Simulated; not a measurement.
**A series of single points on C**

System: C (P6₃/mmc, 12 atoms in the cell).
Method: DFT LDA, scalar-relativistic, plane waves, PAW, PAW set soft_1, no spin polarisation.

The 7 runs differ only in the geometry, by a strain of the cell at fixed fractional positions. Against run 4, the strain is εxy = η, εxz = η and εyz = η. The structure derives from an entry of the Crystallography Open Database.

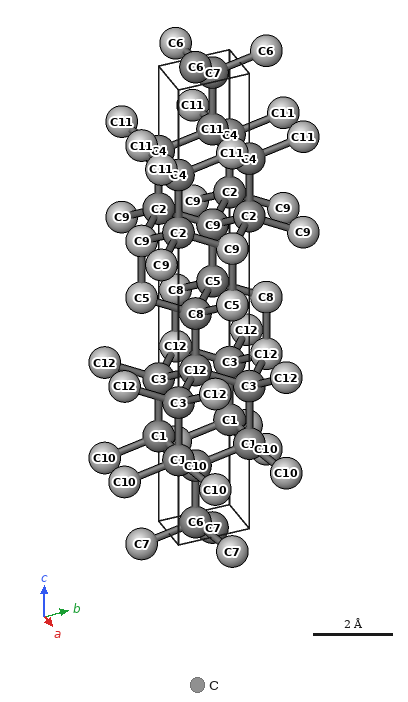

Figure 1. The structure of run 4 (ball-and-stick view of the cell of the calculation, seen slightly off an axis; neighbours outside the cell are drawn fainter; atoms are numbered from 1 in the order of the input).

**Input of run 4**
```yaml
crystal:
  lattice:
    - [2.4422954894, 0.0, 0.0]
    - [-1.2211477447, 2.1150899374, 0.0]
    - [0.0, 0.0, 12.045959871]
  atoms:
    - { symbol: C, position: [0.0, 0.0, 0.1868599868] }
    - { symbol: C, position: [0.0, 0.0, 0.6868599868] }
    - { symbol: C, position: [0.0, 0.0, 0.3131400132] }
    - { symbol: C, position: [0.0, 0.0, 0.8131400132] }
    - { symbol: C, position: [0.3333333333, 0.6666666667, 0.5207718743] }
    - { symbol: C, position: [0.6666666667, 0.3333333333, 0.0207718743] }
    - { symbol: C, position: [0.3333333333, 0.6666666667, 0.9792281257] }
    - { symbol: C, position: [0.6666666667, 0.3333333333, 0.4792281257] }
    - { symbol: C, position: [0.3333333333, 0.6666666667, 0.6450609412] }
    - { symbol: C, position: [0.6666666667, 0.3333333333, 0.1450609412] }
    - { symbol: C, position: [0.3333333333, 0.6666666667, 0.8549390588] }
    - { symbol: C, position: [0.6666666667, 0.3333333333, 0.3549390588] }
basis:
  ecutwfc: 520.0
kpoints:
  mp_grid: { grid: [12, 12, 2] }
hamiltonian:
  xc: lda
  pseudopotentials: { kind: paw, paw: { folder: soft_1 } }
scf:
  occupations: { method: gaussian, width: 0.05 }
output:
  forces: true
  stress: true
  eigenvalues: true
```

Command:
```bash
dft run input.yaml --threads 2 --pin off --max-ram 4096MiB --backend cpu --events-out ev --progress --plain --runs-dir out
```

Run 2 differs from it as follows:
```diff
-    - [2.4422954894, 0.0, 0.0]
-    - [-1.2211477447, 2.1150899374, 0.0]
-    - [0.0, 0.0, 12.045959871]
+    - [2.4422954894, -0.0913368671, -0.091336867]
+    - [-1.3002477918, 2.1607583709, -0.0334316136]
+    - [-0.4504943156, -0.4504943156, 12.045959871]
```

**Results, with one run withheld**

| run | strain parameter η (%) | free energy per atom, from the lowest run given (meV) | pressure (GPa) | gap on the mesh (eV) |
| --- | --- | --- | --- | --- |
| 1 | −5.6122 | 388.43 | 46.37 | 1.23 |
| 2 | −3.7398 | ? | ? | ? |
| 3 | −1.8724 | 41.63 | 33.22 | 3.67 |
| 4 | 0.0000 | 0.00 | 31.67 | 4.69 |
| 5 | 1.8724 | 40.28 | 33.16 | 3.95 |
| 6 | 3.7398 | 158.39 | 37.52 | 3.05 |
| 7 | 5.6122 | 351.91 | 44.70 | 2.07 |

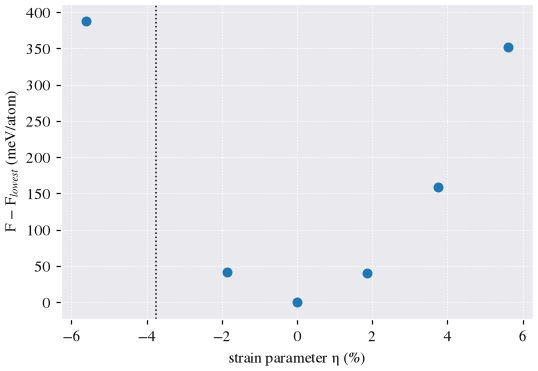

Figure 2. Free energy per atom of the runs given; the dotted line marks run 2.

Estimate the energy of run 2 from the others.

A cubic polynomial in the coordinate, fitted to the 6 runs given, misses them by at most 0.24 meV per atom. With x = η − 0.6233, it reads F = 4.2702 + 14.452 x + 11.569 x² − 0.10068 x³ (meV per atom). At run 2 it gives 169.81 meV per atom, and the run itself gives 169.15. The fit has its minimum at η = 0.0037 %. So low a polynomial doesn't follow these energies more closely. The gap on the mesh lies between 1.23 eV (run 1) and 4.69 eV (run 4); run 2 has 2.46 eV. These are gaps of this functional on this mesh, which can miss the band edges; they aren't the measured gap.

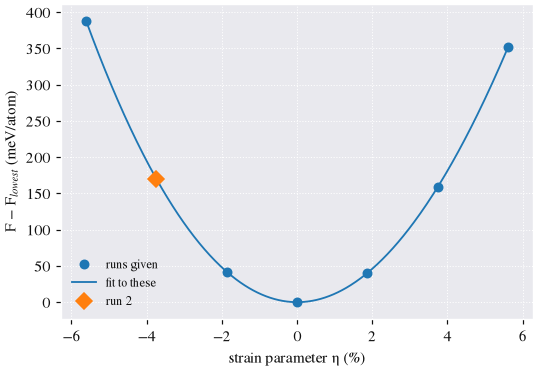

Figure 3. The fit and the withheld run.

**Output, shortened to warnings, some set-up lines, iterations and results (run 2)**
```
Warning: [file] the record states the generating functional pbe (its physics header spells it `PBE`), which answers neither for hamiltonian.xc's functional nor for the lda family's — results may be inconsistent (PPs are generated against a specific XC)
Basis set: ecut = 520 eV, 1693 PW (Γ)
Symmetry: 2 space group operations
k-points: 148 of 288
Initial density: superposition of atomic densities (chi_scale 0.1, normalization cell)
[...]
SCF iter   1: F=—  HF=-2918.754934 eV  |F-HF|=—  |Δ(HF+E_count)|=         —  Δρ=1.65e-1  dr2=1.19e1  ethr=3.10e-3  ⟨swp⟩=6.1  Hψ=24632  notcnv=0  defer=101
SCF iter   2: F=—  HF=-2914.140352 eV  |F-HF|=—  |Δ(HF+E_count)|=    4.61e0  Δρ=6.39e-2  dr2=1.63e0  ethr=3.10e-3  ⟨swp⟩=3.0  Hψ=11912  notcnv=0  defer=816
SCF iter   3: F=—  HF=-2913.503345 eV  |F-HF|=—  |Δ(HF+E_count)|=   6.37e-1  Δρ=5.35e-3  dr2=5.44e-3  ethr=3.10e-3  ⟨swp⟩=2.2  Hψ=9048  notcnv=0  defer=816
SCF iter   4: F=—  HF=-2913.504124 eV  |F-HF|=—  |Δ(HF+E_count)|=   7.79e-4  Δρ=4.44e-4  dr2=2.80e-4  ethr=1.13e-5  ⟨swp⟩=2.8  Hψ=8793  notcnv=0  defer=376
SCF iter   5: F=—  HF=-2913.504053 eV  |F-HF|=—  |Δ(HF+E_count)|=   7.07e-5  Δρ=1.09e-4  dr2=8.97e-6  ethr=5.83e-7  ⟨swp⟩=2.1  Hψ=7137  notcnv=0  defer=376
SCF iter   6: F=—  HF=-2913.504053 eV  |F-HF|=—  |Δ(HF+E_count)|=   7.57e-7  Δρ=3.12e-5  dr2=1.58e-7  ethr=1.87e-8  ⟨swp⟩=2.1  Hψ=7086  notcnv=0  defer=376
SCF iter   7: F=-2913.504053 eV  HF=-2913.504053 eV  |F-HF|=5.11e-9  |Δ(HF+E_count)|=   7.83e-8  Δρ=4.88e-6  dr2=8.81e-9  ethr=2.08e-10  ⟨swp⟩=10.8  Hψ=22672  notcnv=0
SCF 1 converged in 7 iterations: F = -2913.504053 eV  dr2 = 8.81e-9
SCF converged after 7 iterations
Free energy (F): -2913.504053 eV
Harris-Foulkes:  -2913.504053 eV  (|F-HF|=5.11e-9)
Internal energy: -2913.504053 eV  (E = F + TS)
E sigma→0 (E₀):  -2913.504053 eV
Fermi energy:    16.929891 eV
--- Per-component energies (eV) ---
  E_band       = 258.083713
  E_kinetic    = 1118.087183
  E_local      = -632.496390  (includes V_loc(G=0)·N_el)
  E_nonlocal   = 293.324552
  E_hartree    = 151.133287
  E_xc         = -578.021527
  E_vxc        = -716.312238  (∫ρ·V_xc dr)
  E_paw        = -1113.862411  (= ΣΔE_a)
  E_vpaw       = -106.785888  (= ΣTr[D̂ρ^β])
  E_aug_tail   = 0.000004  (compensation charges beyond the density's cutoff)
  E_ewald      = -2152.422740
  E_core_change = 0.753990  (= ΣΔE_core)
  E_smearing   = -0.000000  (= −TS)
  E_closure    = 0.000000  (closes the sum)
  Σ components = -2913.504053   (vs F -2913.504053, Δ=0.00e0)
--- Forces (eV/Å), atoms counted from 1 ---
  atom   1  C     -0.14698767     0.48514133     0.07681121
  atom   2  C      1.54367136     0.81589971     0.48326628
  atom   3  C     -1.54367136    -0.81589971    -0.48326628
  atom   4  C      0.14698767    -0.48514133    -0.07681121
  atom   5  C      1.24710429     0.71767001     0.36528433
  atom   6  C     -0.04507705     0.39061239     0.05322980
  atom   7  C      0.04507705    -0.39061239    -0.05322980
  atom   8  C     -1.24710429    -0.71767001    -0.36528433
  atom   9  C     -1.19432649    -0.69955352    -0.32800502
  atom  10  C      0.01659434    -0.38101434    -0.02612116
  atom  11  C     -0.01659434     0.38101434     0.02612116
  atom  12  C      1.19432649     0.69955352     0.32800502
  max |Σ_I F_I| component: 3.33e-16 eV/Å
--- Stress (GPa, compression-positive) ---
       38.584236      48.866274      42.235736
       48.866274      38.845865      41.901954
       42.235736      41.901954      36.575886
  P = ⅓ Tr σ = 38.0020 GPa (380.020 kbar)
```

The program warns: the PAW datasets were made with another functional.

Cost: 7 timed runs behind this (LDA single point; inputs of 12 atoms) needed 5.7 to 23 s of wall time each (median 22 s), on 2 threads of Arm Neoverse N1. The hosts were shared, so the times are rough. The program was a development build.
